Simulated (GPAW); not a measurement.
Two runs for the Ti K edge of atom 1 in LiTiO2 (R3m). Run A: GPAW, LDA, excited-electron core hole (neutral cell), 16-atom cell with 5.8 Å between holes, 5×5×5 k points, dipole transitions, Gaussian full width 0.94 eV up to 4 eV, rising linearly to 3.5 eV at 25 eV. Run B differs in one choice.

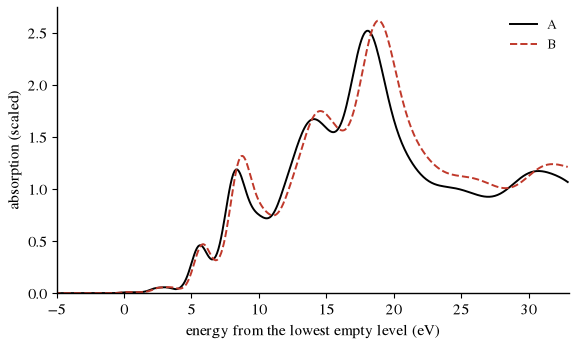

Energy from the lowest empty level; intensity scaled to a mean of 1 over the first 20 eV.

Question: What was changed?
a) the broadening
b) the k mesh of the field
c) the size of the supercell
d) the volume of the cell

(d): run B changes the volume scale from 1 to 0.94. The scaled spectrum changes by 16 % r.m.s. A shift of +0.6 eV leaves 9 %. The highest intensity below 24 eV goes from 18.1 eV (2.52) to 18.9 eV (2.62). Other settings could leave a like mark; this is the one that was changed.

Measured cost of the runs behind these results (GPAW, LDA, LiTiO2, cutoff 500 eV), all on 2 MPI ranks of Arm Neoverse V2, shared host:

| run | atoms | k-mesh | spectrum's k-mesh | empty bands | core hole | wall time |
| --- | --- | --- | --- | --- | --- | --- |
| SCF | 4 | 10×10×10 | – | – | – | 2.2 min |
| core-level spectrum | 16 | 4×4×4 | 5×5×5 | 115 | XCH | 8.3 min |
| core-level spectrum | 16 | 4×4×4 | 5×5×5 | 109 | XCH | 5.8 min |

[Hosts, paths, dates, database ids (printed as entryN), source tags and the programs' standing remarks are cut or masked in the printed files.]

[Lists of maxima count a maximum above −3 eV only where it reaches 4 % of the highest in the window and stands out from its surroundings by 2 % of it (1.5 % where it reaches 55 %); shoulders and weaker maxima are passed over, and of the rest the first, up to two pre-edge ones and the few strongest are named.]
